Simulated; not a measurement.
# ZrMnP seen along its three axes

ZrMnP, orthorhombic, space group Pnma (No. 62), with a = 6.316 Å, b = 3.585 Å and c = 7.297 Å. The picture shows the structure after relaxing cell and atoms with LDA.

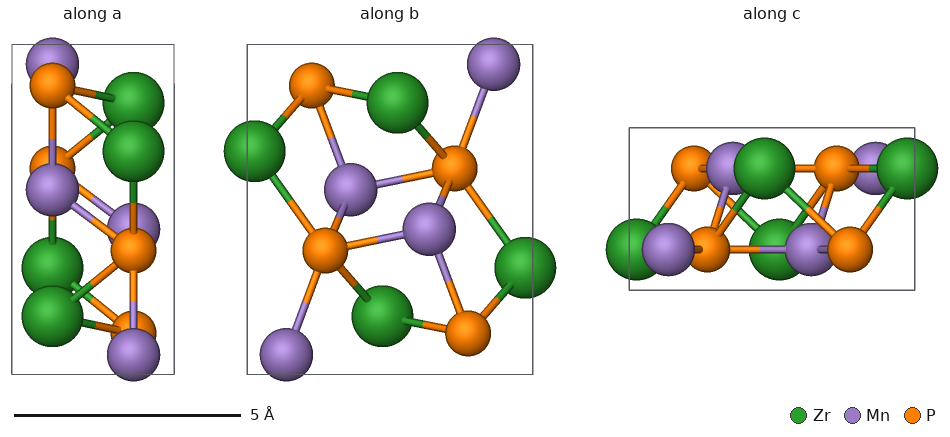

All three outlines are rectangles: b and c (3.58 by 7.30 Å) down a, a and c (6.32 by 7.30 Å) down b and a and b (6.32 by 3.58 Å) down c.

Cost of the run (cell relaxation, LDA, spin-polarised, ZrMnP, 12 atoms, k-mesh 6×8×4, cutoff 420 eV): 3.1 min of wall time on 8 threads of Arm Neoverse V2, shared host.
